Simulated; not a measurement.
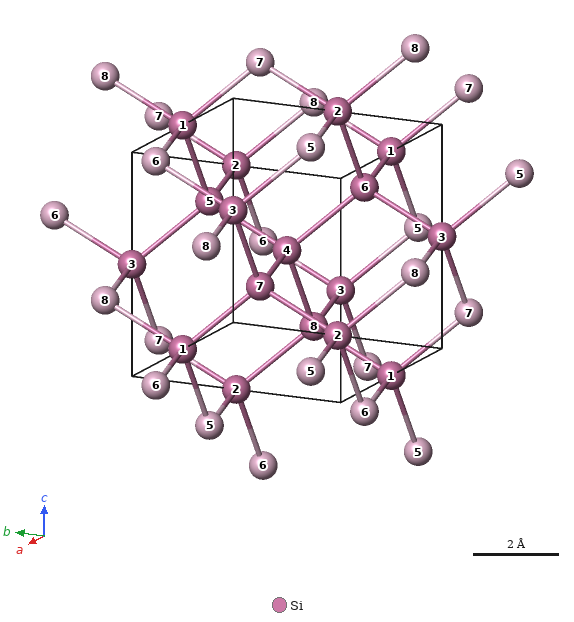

The input geometry (ball-and-stick view of the cell of the calculation, seen at an oblique angle; neighbours outside the cell are drawn fainter; atoms are numbered from 1 in the order of the input). Near neighbours in the crystal (not all of them lie inside the picture): Si has 4 Si at 2.37 Å.

# Si: single-point calculation

System: Si (Fd-3m, 8 atoms in the cell).
Method: DFT, PBE, plane waves, PAW, no spin polarisation.

The structure derives from an entry of the Crystallography Open Database. Figures and captions count atoms from 1; the log counts them from 0 in places.

Log:
```
Engine: dft, aarch64-unknown-linux-gnu
Pseudopotentials: kind: paw
Pseudopotential: Si, paw, valence charge 4, recommended cutoff 420 eV (normal), Si.paw
Functional definition: PBE
  parameter kappa = 0.804
  parameter beta = 0.06672455060314922
  exchange = pbe_x(kappa = kappa, mu = beta*pi^2/3)
  correlation = pbe_c(beta = beta)
Crystal: 8 atoms, lattice volume = 163.646 Å³
Basis set: ecut = 420 eV, 3191 PW (Γ), exchange–correlation on 80×80×80 points (8 copies of the dense FFT grid, shifted against one another)
Bands: 24, of which v1, the nominal top of the filled ones, is band 16 counted from 1 (15 counted from 0)
Symmetry: 192 space group operations
Space group: Fd-3m (ITA 227), of the structure as read, at distance tolerance 5.5e-5 Å
k-points: 10 of 216
Non-local potential: Si, projectors of the file, l = 0: 2, l = 1: 2, l = 2: 2
PAW form: soft (Blöchl's): semilocal exchange-correlation on the pseudo side does not see the compensation charge
PAW one-centre angular grid: Si, 110 points (default); XC on 64 Gauss nodes
Initial density: superposition of atomic densities (neutral atoms: chi_scale 0, normalization atom), corrected by the library's trained network
Initial wavefunctions: pseudopotential atomic-orbital guess
Functional: x = pbe(κ = 0.804, μ = 0.2195149727645171), c = pbe(β = 0.06672455060314922)
SCF iter   1: F=—  HF=-5086.479279 eV  |F-HF|=—  |Δ(HF+E_count)|=         —  Δρ=1.29e-3  dr2=1.79e-3  ethr=1.77e-3  ⟨swp⟩=7.7  Hψ=1377  notcnv=0
preconditioner: auto → Resta (q_TF=auto, 2.079 Å⁻¹)  ε∞=5.4  [insulator: Δε(μ)=0.949 eV  Ē_g=7.824 eV  σ=0.050 eV  W_gap=1.00  n_scr=26 (ndim 8)  ℏωp=16.4 eV  f_vac=0.000  D(μ)=0.00/eV (n_scr^D=0)  ε∞_Penn≈5.4]
SCF iter   2: F=—  HF=-5086.480806 eV  |F-HF|=—  |Δ(HF+E_count)|=   1.53e-3  Δρ=6.82e-4  dr2=5.23e-4  ethr=5.59e-6  ⟨swp⟩=2.1  Hψ=473  notcnv=0  defer=1
SCF iter   3: F=—  HF=-5086.481015 eV  |F-HF|=—  |Δ(HF+E_count)|=   2.09e-4  Δρ=9.58e-5  dr2=1.74e-5  ethr=1.63e-6  ⟨swp⟩=2.0  Hψ=369  notcnv=0
automatic band count: iteration 3 solves 23 bands in place of 24: the levels show a gap, and the empty bands left out lie too high to hold charge; the band table lists the bands solved (type scf.n_extra_bands for more)
SCF iter   4: F=—  HF=-5086.481073 eV  |F-HF|=—  |Δ(HF+E_count)|=   5.76e-5  Δρ=2.23e-5  dr2=1.39e-6  ethr=5.42e-8  ⟨swp⟩=2.0  Hψ=369  notcnv=0
iter 5 did not close the SCF: its close was put off for the readings that it lacked (scf_convergence_deferred on its scf_iter line)
SCF iter   5: F=-5086.481074 eV  HF=-5086.481074 eV  |F-HF|=3.22e-8  |Δ(HF+E_count)|=   1.11e-6  Δρ=5.19e-6  dr2=2.41e-8  ethr=4.35e-9  ⟨swp⟩=2.0  Hψ=369  notcnv=0
SCF iter   6: F=-5086.481074 eV  HF=-5086.481074 eV  |F-HF|=8.10e-10  |Δ(HF+E_count)|=   3.72e-8  Δρ=1.92e-6  dr2=3.51e-9  ethr=7.53e-11  ⟨swp⟩=5.3  Hψ=917  notcnv=0
SCF 1 converged in 6 iterations: F = -5086.481074 eV  dr2 = 3.51e-9
  greatest PAW one-centre occupation: 0.633 electrons in one spin orbital (limit 2), on the Si atom at site 7 (counted from 0), in its partial waves of l = 0
```

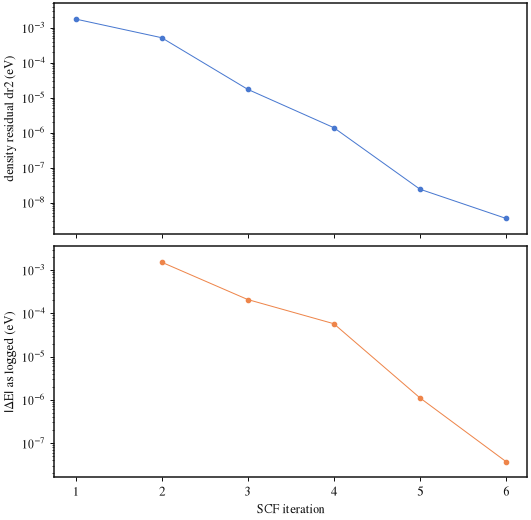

Convergence of the self-consistent field: density residual dr2 and size of the energy change against the SCF iteration. The residual falls at every step.

```
SCF converged after 6 iterations
Free energy (F): -5086.481074 eV
Harris-Foulkes:  -5086.481074 eV  (|F-HF|=8.10e-10)
Internal energy: -5086.481074 eV  (E = F + TS)
E sigma→0 (E₀):  -5086.481074 eV
Fermi energy:    6.339925 eV
--- Per-component energies (eV) ---
  E_band       = 32.106776
  E_kinetic    = 320.566267
  E_local      = -224.534062  (includes V_loc(G=0)·N_el)
  E_nonlocal   = 207.012342
  E_hartree    = 60.689587
  E_xc         = -440.498805
  E_vxc        = -372.625483  (∫ρ·V_xc dr)
  E_paw        = -4102.117457  (= ΣΔE_a)
  E_vpaw       = -19.691088  (= ΣTr[D̂ρ^β])
  E_aug_tail   = 0.000051  (compensation charges beyond the density's cutoff)
  E_ewald      = -907.598997
  E_smearing   = -0.000000  (= −TS)
  E_closure    = -0.000000  (closes the sum)
  Σ components = -5086.481074   (vs F -5086.481074, Δ=0.00e0)
--- Forces (eV/Å), atoms counted from 1 ---
  atom   1  Si    -0.00000000     0.00000000     0.00000000
  atom   2  Si    -0.00000000     0.00000000     0.00000000
  atom   3  Si     0.00000000     0.00000000    -0.00000000
  atom   4  Si    -0.00000000     0.00000000    -0.00000000
  atom   5  Si     0.00000000    -0.00000000     0.00000000
  atom   6  Si     0.00000000    -0.00000000     0.00000000
  atom   7  Si     0.00000000     0.00000000    -0.00000000
  atom   8  Si     0.00000000    -0.00000000    -0.00000000
  max |Σ_I F_I| component: 2.89e-17 eV/Å
--- Stress (GPa, compression-positive) ---
        0.021845       0.000000      -0.000000
        0.000000       0.021845      -0.000000
       -0.000000      -0.000000       0.021845
  P = ⅓ Tr σ = 0.0218 GPa (0.218 kbar)
--- Band table (eV; the first three rows and the last of 10) ---
  k-point 0: bands = ["-5.7200", "-2.3291", "-2.3291", "-2.3291", "-1.0892", "-1.0892", "-1.0892", "2.8998", "2.8998", "2.8998", "3.2850", "3.2850", "3.2850", "5.1463", "5.8648", "5.8648", "6.8161", "6.8161", "6.8161", "7.3758", "7.3758", "7.3758", "8.5632"]
  k-point 1: bands = ["-5.4830", "-3.4161", "-2.2408", "-2.2408", "-1.0822", "-1.0822", "0.2398", "2.3401", "2.3401", "3.0996", "3.0996", "3.1648", "3.4974", "4.0803", "5.2302", "5.4080", "6.9238", "7.5412", "7.5412", "7.8933", "8.3072", "8.6492", "8.6492"]
  k-point 2: bands = ["-5.0131", "-4.3190", "-2.1386", "-2.1386", "-1.0899", "-1.0899", "1.5902", "2.0172", "2.0172", "2.7792", "2.7792", "2.8834", "3.6994", "3.9137", "4.4921", "4.5115", "7.2374", "7.7351", "8.7951", "9.0249", "9.0249", "9.8453", "10.2810"]
  k-point 9: bands = ["-3.8554", "-3.4946", "-3.4946", "-3.4946", "-0.7650", "-0.7650", "-0.7650", "-0.3714", "4.2485", "4.2485", "4.2485", "4.6538", "4.6538", "4.6538", "4.8751", "4.8751", "7.5226", "7.9852", "7.9852", "7.9852", "9.2742", "9.2742", "9.2742"]
```

This output came from the following input.

Input:
```yaml
crystal:
  lattice:
    - [5.4697623842, 0.0, 0.0]
    - [0.0, -5.4697623842, 0.0]
    - [0.0, 0.0, -5.4697623842]
  atoms:
    - { symbol: Si, position: [0.5, 0.0, 0.0] }
    - { symbol: Si, position: [0.0, 0.5, 0.0] }
    - { symbol: Si, position: [0.0, 0.0, 0.5] }
    - { symbol: Si, position: [0.5, 0.5, 0.5] }
    - { symbol: Si, position: [0.75, 0.75, 0.75] }
    - { symbol: Si, position: [0.25, 0.25, 0.75] }
    - { symbol: Si, position: [0.25, 0.75, 0.25] }
    - { symbol: Si, position: [0.75, 0.25, 0.25] }
basis:
  ecutwfc: 420
kpoints:
  mp_grid: { grid: [6, 6, 6], shift: [0.5, 0.5, 0.5] }
hamiltonian:
  xc: pbe
scf:
  occupations: { method: gaussian, width: 0.05 }
output:
  forces: true
  eigenvalues: true
  stress: true
```

Command:
```bash
dft run input.yaml --threads 1 --pin off --max-ram 2560MiB --backend cpu --events-out ev --progress --plain --runs-dir out
```

Key numbers:

- outcome: converged
- space group (tolerance 0.01 Å): Fd-3m (227)
- electrons treated: 32
- free energy: −5086.4811 eV
- Fermi energy: 6.340 eV
- gap on the k-point mesh: 0.95 eV
- pressure: 0.02 GPa
- largest force (length of the vector): under 0.001 eV/Å
- hardware: 1 thread of Arm Neoverse V2, 112 GiB of memory available, shared host
- wall time: 2.7 s
- peak memory: 0.35 GiB

Notes:

Settings chosen away from the usual ones: kpoints.mp_grid.shift set to [0.5, 0.5, 0.5].
